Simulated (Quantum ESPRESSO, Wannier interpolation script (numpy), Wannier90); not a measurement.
# Ir: Hall response under strain, part 2 of 2

Aim: follow the Hall conductivities of Ir as the cell is strained.

Quantum ESPRESSO and Wannier90; PBE, plane waves, spinors with spin–orbit coupling; Wannier interpolation.

So far, spin Hall conductivity: step 6 (interpolation on dense meshes) 287.

The database entry behind the starting cell differs from later determinations by our own check (0.1 to 0.3 % short, probably kX units), so it need not match the best structure at ambient conditions.

### Step 9. Berry-phase sums

Level of this step: Wannier interpolation of PBE plane-wave DFT on spinors with spin-orbit coupling, PseudoDojo norm-conserving fully relativistic potentials; rigid bands, intrinsic parts (Wannier interpolation script (numpy)).

The same sums are made on Wannier90's model.

berry.in

```
seed = w
model = wannier90
reduce_mesh = true
fermi_energy = 24.29969
temperature = 100
threads = 4
electrons = 9
meshes = 42 42 42  90 90 90  138 138 138
outer_window = 13.51 65.98
frozen_window = 13.51 27.3
l_leaves_out = 2  # p shells of the metals
broadening = 0.1
```

The run is started by

```console
> python berry.py berry.in
```

What it wrote:

```text
Wannier interpolation of Berry-phase quantities

 bands 38, functions 18, k-points 216 (6 6 6), neighbours 8
 states in the outer window: 32 to 36; frozen: 10 to 12
 subspace: Omega_I = 14.8549 A^2 [...]; least singular value of the projections 9.90e-02; [...]; share on the trial orbitals 0.9903
 total spread 25.5124 A^2
   n      centre (A)                     spread (A^2)
   1    0.0000    0.0000    0.0000     1.9459
   2    0.0000    0.0000    0.0000     1.9459
   3    0.0000    0.0000    0.0000     2.1617
   4    0.0000    0.0000    0.0000     2.1617
   5    0.0000    0.0000    0.0000     2.1618
   6    0.0000    0.0000    0.0000     2.1618
[...]
sums are averaged over 96 operations of the point group (48 with time reversal)
 Fermi level of the model for 9 electrons at 100 K: 24.3354 eV (+36 meV from the typed one)
 model ready after 3 s

 anomalous Hall conductivity at the Fermi level (S/cm)
   mesh            T = 0: yz          zx          xy    |  T: yz          zx          xy       seconds   points summed
   42   42   42          0.0         0.0         0.0  |         0.0         0.0         0.0       8.8     74088
   90   90   90          0.0         0.0         0.0  |         0.0         0.0         0.0       3.2     25920
  138  138  138          0.0         0.0         0.0  |         0.0         0.0         0.0       9.3     78624
 mesh 42 42 42: spin Hall z:xy x:yz y:zx     341.9     341.9     341.9; orbital    3524.5    3524.5    3524.5; Nernst   0.000   0.000   0.000
 mesh 90 90 90: spin Hall z:xy x:yz y:zx     343.9     343.9     343.9; orbital    3519.2    3519.2    3519.2; Nernst   0.000   0.000   0.000
 mesh 138 138 138: spin Hall z:xy x:yz y:zx     353.0     353.0     353.0; orbital    3516.1    3516.1    3516.1; Nernst   0.000   0.000   0.000
 largest part removed by the averaging on the shifted mesh 42 42 42 (noise of model and mesh): ahc 0, shc 8, ohc 13

 at the Fermi level, T = 100 K: states below 9.002, density of states 0.959 /eV a cell
[...]
plasma energies xx yy zz (eV):    9.129    9.129    9.129
[...]
spin Hall conductivity ((hbar/e) S/cm); rows current, columns field
   x         0.0        0.0        0.0
             0.0        0.0      353.0
             0.0     -353.0        0.0
   y         0.0        0.0     -353.0
             0.0        0.0        0.0
           353.0        0.0        0.0
   z         0.0      353.0        0.0
          -353.0        0.0        0.0
             0.0        0.0        0.0
 orbital (atom-centred) Hall conductivity ((hbar/e) S/cm); rows current, columns field
   x         0.0        0.0        0.0
             0.0        0.0     3516.1
             0.0    -3516.1        0.0
   y         0.0        0.0    -3516.1
             0.0        0.0        0.0
          3516.1        0.0        0.0
   z         0.0     3516.1        0.0
         -3516.1        0.0        0.0
             0.0        0.0        0.0
[...]
done after 24 s
```

It took 25 s on 4 threads of Arm Neoverse V2, shared host; peak memory 0.26 GiB; 92 s of CPU time.

Counting electrons on the dense mesh moves the Fermi energy by +36 meV from the typed one; the mesh and smearing of the self-consistent run and the miss of the model all enter. All sums of the script use the moved value.

The model follows the run's bands within 1.5 eV of the Fermi energy to 12 meV r.m.s. and 83 meV at worst, inside the 50 and 400 meV that were set as limits.

On the meshes from coarse to fine the spin Hall component z:xy at 100 K reads 342, 344 and 353 (hbar/e) S/cm. The last step changes it by about 3 %, so at the Fermi energy the sum has settled for this model.

### Step 10. The state with spin–orbit coupling, Quantum ESPRESSO

The cell is changed (volume strain -0.060, counted from the unstrained cell), and the chain is run anew.

The cell differs from the one that the last finished run ended in (a 2.762 → 2.654 Å, b 2.762 → 2.654 Å, c 2.762 → 2.654 Å).

scf.in

```
&control
  calculation = 'scf', prefix = 'w', outdir = './tmp', pseudo_dir = './pseudo'
/
&system
  ibrav = 0, nat = 1, ntyp = 1
  ecutwfc = 58
  occupations = 'smearing', smearing = 'fd', degauss = 0.003675
  nbnd = 29
  noncolin = .true., lspinorb = .true.
/
&electrons
  conv_thr = 1e-09, mixing_beta = 0.4, mixing_mode = 'plain', electron_maxstep = 100
/
CELL_PARAMETERS angstrom
 0.00000000 1.87649515 1.87649515
 1.87649515 0.00000000 1.87649515
 1.87649515 1.87649515 0.00000000
ATOMIC_SPECIES
 Ir 1.0 Ir.upf
ATOMIC_POSITIONS crystal
 Ir 0.00000000 0.00000000 0.00000000
K_POINTS automatic
 10 10 10 0 0 0
```

The run is started by

```console
> OMP_NUM_THREADS=1 mpirun -n 4 pw.x -nk 4 -in scf.in > scf.out
```

What it wrote:

```text
[excerpt: banner, timings and solver notes left out]
[banner, memory and clock lines left out]
     bravais-lattice index     =            0
     lattice parameter (alat)  =       5.0149  a.u.
     unit-cell volume          =      89.1803 (a.u.)^3
     number of atoms/cell      =            1
     number of atomic types    =            1
     number of electrons       =        17.00
     number of Kohn-Sham states=           29
[...]
The total energy is F=E-TS. E is the sum of the following terms:
     one-electron contribution =     -27.33970769 Ry
     hartree contribution      =      27.44238093 Ry
     xc contribution           =     -43.97545491 Ry
     ewald contribution        =    -186.83051432 Ry
     convergence has been achieved in   7 iterations
     XML data file, charge density, pseudopotentials, collected wavefunctions
                                        0.00s GPU  (     394 calls)
                                        0.00s GPU  (     394 calls)
[key lines of the parts left out:]
!    total energy              =    -230.70400498 Ry
the Fermi energy is    28.3772 ev
```

Wall time 5.6 s (4 MPI ranks); 22 s of CPU time.

This step gave:

```
Fermi energy : 28.38 eV
```

The run, held to time reversal, converged; its Fermi energy lies at 28.38 eV on this program's zero.

### Step 11. Wannier90

Wannier90 is run for this member, with no localisation steps.

w.win

```
num_wann = 18
num_bands = 38
exclude_bands = 1-8
dis_win_max = 72.79
dis_froz_max = 31.38
dis_num_iter = 100
dis_conv_tol = 1e-7
dis_mix_ratio = 0.8
num_iter = 0
conv_tol = 1e-6
conv_window = 4
num_print_cycles = 50
guiding_centres = true
spinors = true
spn_formatted = true
write_u_matrices = true
begin projections
f=0.000000,0.000000,0.000000:s;p;d
end projections
begin unit_cell_cart
ang
 0.00000000 1.87649515 1.87649515
 1.87649515 0.00000000 1.87649515
 1.87649515 1.87649515 0.00000000
end unit_cell_cart
begin atoms_frac
Ir 0.00000000 0.00000000 0.00000000
end atoms_frac
mp_grid = 6 6 6
begin kpoints
 0.0000000000 0.0000000000 0.0000000000
 0.0000000000 0.0000000000 0.1666666667
 0.0000000000 0.0000000000 0.3333333333
 ... (the rest of the uniform mesh)
end kpoints
```

The run is started by

```console
> OMP_NUM_THREADS=1 mpirun -n 4 wannier90.x w > wannier90.out
```

What it wrote:

```text
[excerpt: banners, tables of k-points and intermediate centres left out]
                                    SYSTEM
                                    ------
                              Lattice Vectors (Ang)
                    a_1     0.000000   1.876495   1.876495
                    a_2     1.876495   0.000000   1.876495
                    a_3     1.876495   1.876495   0.000000
                   Unit Cell Volume:      13.21516  (Ang^3)
                        Reciprocal-Space Vectors (Ang^-1)
                    b_1    -1.674181   1.674181   1.674181
[...]
 All done: wannier90 exiting
```

Hardware: 4 MPI ranks.

Read from the output:

| Item | Value |
| --- | --- |
| gauge-invariant spread | 14.49 Å² |
| diagonal spread | 0.004190 Å² |
| off-diagonal spread | 10.42 Å² |
| total spread | 24.91 Å² |

Interpolated by postw90 (geninterp) along a path through the zone, the model misses the run's bands near the Fermi energy by 9 meV r.m.s. (57 meV at most).

### Step 12. Sums over the zone

The same sums are made on Wannier90's model.

berry.in

```
seed = w
model = wannier90
reduce_mesh = true
fermi_energy = 28.37717
temperature = 100
threads = 4
electrons = 9
meshes = 48 48 48  96 96 96  144 144 144
outer_window = 16.17 72.79
frozen_window = 16.17 31.38
l_leaves_out = 2  # p shells of the metals
broadening = 0.1
```

The run is started by

```console
> python berry.py berry.in
```

What it wrote:

```text
Wannier interpolation of Berry-phase quantities

 bands 38, functions 18, k-points 216 (6 6 6), neighbours 8
 states in the outer window: 32 to 36; frozen: 10 to 12
 subspace: Omega_I = 14.4910 A^2 [...]; least singular value of the projections 7.72e-02; [...]; share on the trial orbitals 0.9880
 total spread 24.9143 A^2
   n      centre (A)                     spread (A^2)
   1    0.0000    0.0000    0.0000     1.9199
   2    0.0000    0.0000    0.0000     1.9199
   3    0.0000    0.0000    0.0000     2.0983
   4    0.0000    0.0000    0.0000     2.0983
   5    0.0000    0.0000    0.0000     2.0985
   6    0.0000    0.0000    0.0000     2.0985
[...]
sums are averaged over 96 operations of the point group (48 with time reversal)
 Fermi level of the model for 9 electrons at 100 K: 28.2717 eV (-105 meV from the typed one)
 model ready after 3 s

 anomalous Hall conductivity at the Fermi level (S/cm)
   mesh            T = 0: yz          zx          xy    |  T: yz          zx          xy       seconds   points summed
   48   48   48          0.0         0.0         0.0  |         0.0         0.0         0.0      13.4    110592
   96   96   96          0.0         0.0         0.0  |         0.0         0.0         0.0       3.9     31320
  144  144  144          0.0         0.0         0.0  |         0.0         0.0         0.0      10.6     89208
 mesh 48 48 48: spin Hall z:xy x:yz y:zx     216.9     216.9     216.9; orbital    3789.3    3789.3    3789.3; Nernst   0.000   0.000   0.000
 mesh 96 96 96: spin Hall z:xy x:yz y:zx     209.6     209.6     209.6; orbital    3799.0    3799.0    3799.0; Nernst   0.000   0.000   0.000
 mesh 144 144 144: spin Hall z:xy x:yz y:zx     219.2     219.2     219.2; orbital    3791.9    3791.9    3791.9; Nernst   0.000   0.000   0.000
 largest part removed by the averaging on the shifted mesh 48 48 48 (noise of model and mesh): ahc 0, shc 12, ohc 21

 at the Fermi level, T = 100 K: states below 9.002, density of states 0.783 /eV a cell
[...]
plasma energies xx yy zz (eV):   10.513   10.513   10.513
[...]
spin Hall conductivity ((hbar/e) S/cm); rows current, columns field
   x         0.0        0.0        0.0
             0.0        0.0      219.2
             0.0     -219.2        0.0
   y         0.0        0.0     -219.2
             0.0        0.0        0.0
           219.2        0.0        0.0
   z         0.0      219.2        0.0
          -219.2        0.0        0.0
             0.0        0.0        0.0
 orbital (atom-centred) Hall conductivity ((hbar/e) S/cm); rows current, columns field
   x         0.0        0.0        0.0
             0.0        0.0     3791.9
             0.0    -3791.9        0.0
   y         0.0        0.0    -3791.9
             0.0        0.0        0.0
          3791.9        0.0        0.0
   z         0.0     3791.9        0.0
         -3791.9        0.0        0.0
             0.0        0.0        0.0
[...]
done after 31 s
```

Wall time 32 s (4 threads); peak memory 0.26 GiB; 2 min of CPU time.

Counting electrons on the dense mesh moves the Fermi energy by -105 meV from the typed one; the mesh and smearing of the self-consistent run and the miss of the model all enter. All sums of the script use the moved value.

The model follows the run's bands within 1.5 eV of the Fermi energy to 9 meV r.m.s. and 57 meV at worst, inside the 50 and 400 meV that were set as limits.

On the meshes from coarse to fine the spin Hall component z:xy at 100 K reads 217, 210 and 219 (hbar/e) S/cm. The last step changes it by about 4 %.

### Step 13. Side by side

```
                 run  spin Hall conductivity ((hbar/e) S/cm)  miss along the path near the Fermi energy, r.m.s. (eV)
          unstrained                                     287                                                   0.013
volume strain +0.060                                     353                                                  0.0117
volume strain -0.060                                     219                                                   0.009
```

The runs together, line z:xy. Table of spin Hall conductivity, z:xy by shift of the Fermi energy, zero at the neutral filling; values in (hbar/e) S/cm:

```csv
shift of the Fermi energy (eV),unstrained,volume strain +0.060,volume strain -0.060
-1.50,-513,-465,-615
-1.25,-678,-595,-726
-1.00,-463,-636,-398
-0.75,-299,-334,-275
-0.50,-148,-160,-147
-0.25,37.5,54.9,9.3
0.00,287,353,219
0.25,617,711,504
0.50,973,1102,844
0.75,1563,1916,1241
1.00,1987,1983,1899
1.25,1798,1665,1872
1.50,1480,1370,1590
```

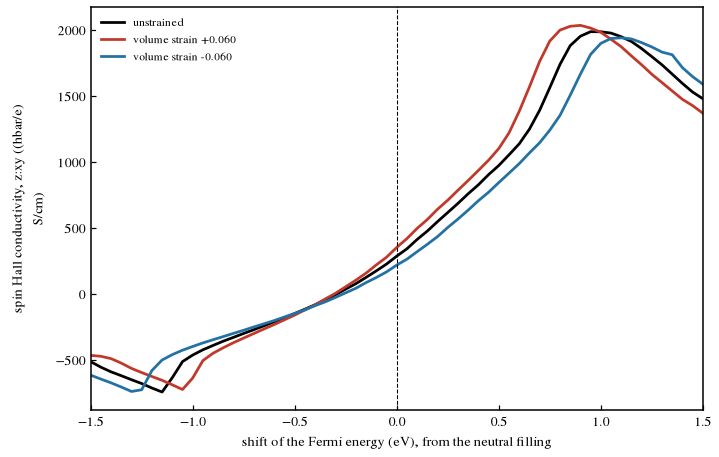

Spin Hall conductivity, z:xy, plotted against shift of the Fermi energy.

The three components z:xy, x:yz and y:zx, in (ħ/e) S/cm:

```csv
run,z:xy,x:yz,y:zx
unstrained,287,287,287
volume strain +0.060,353,353,353
volume strain -0.060,219,219,219
```

### Step 14. What came out

- spin Hall conductivity z:xy, unstrained: 287 (hbar/e) S/cm
- spin Hall conductivity z:xy, volume strain +0.060: 353 (hbar/e) S/cm
- spin Hall conductivity z:xy, volume strain -0.060: 219 (hbar/e) S/cm

The three components, equal by symmetry, span 219 to 353 (ħ/e) S/cm over the 3 runs whose values stand. Only the intrinsic part is computed; wherever there are carriers, scattering adds side-jump and skew parts of either sign.

[Logs and program files are shortened in this print: banners, set-up blocks, solver, clock and traceback lines can be left out without a mark of their own.]

[Logs are printed without paths, hosts, clocks, repeated set-up lines and the standing remarks that a program may print on its own settings, such as how far it seeks lower states.]

[Hosts, paths, dates, database ids (printed as entryN), source tags and the programs' standing remarks are cut or masked in the printed files.]

[Where a cell is said to come from a database of computed structures, the database is the Materials Project.]

[Lattice constants of own cells that a recipe calls measured were typed without a cited source.]

[This study's Quantum ESPRESSO runs used version 7.5.]
